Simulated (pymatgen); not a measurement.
# X-ray and neutron powder patterns of V₅Si₃

V₅Si₃ in the hexagonal space group P6₃/mcm, with a = 7.135 Å and c = 4.842 Å. Both patterns were computed from this one structure by kinematic theory, for Cu Kα₁ radiation (1.5406 Å) and neutrons of 2.0775 Å (nuclear scattering alone). The axis d doesn’t depend on the wavelength, so lines of the same planes stand at the same place.

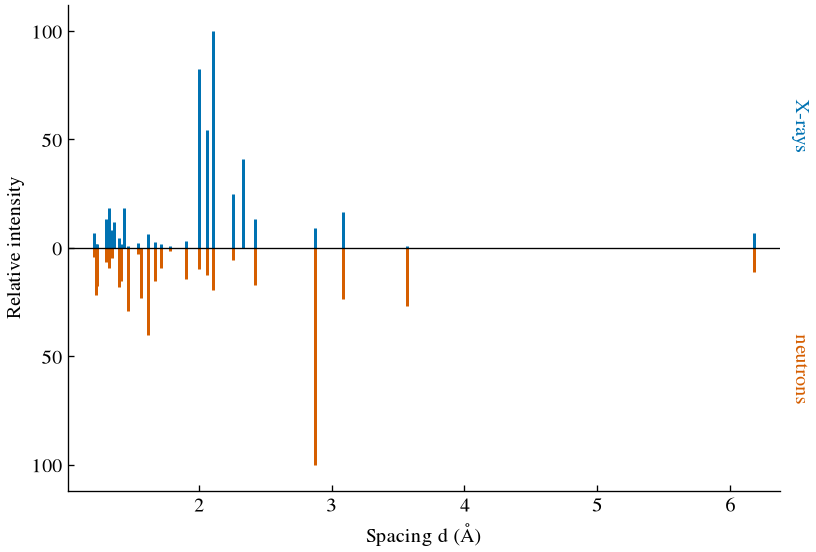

In the range that both cover, (211) (d = 2.104 Å) is the strongest line with X-rays and (111) (d = 2.872 Å) with neutrons. (111) goes from 9 % with X-rays to 100 % with neutrons. (211) goes from 100 % with X-rays to 20 % with neutrons. X-rays scatter from electrons, so V with 23 of them outweighs Si with 14, and the atoms' scattering falls off towards small d. Neutrons scatter from nuclei, without such a fall-off, and with scattering lengths that have nothing to do with the number of electrons: −0.4 fm for V and 4.1 fm for Si. The negative sign of V means a phase opposite to that of the other nuclei. The X-ray pattern was computed with B factors of 0.4 to 0.5 Å², the neutron pattern with B factors of 0.8 to 1.0 Å². Both patterns are scaled to their strongest line in the range shown; lines under about 0.5 % are missing.

Wall times of the underlying runs (pymatgen, V5Si3), all on 1 thread of Arm Neoverse N1, shared host:

| run | wall time |
| --- | --- |
| X-ray powder pattern | 2.1 s |
| neutron powder pattern | 2 s |
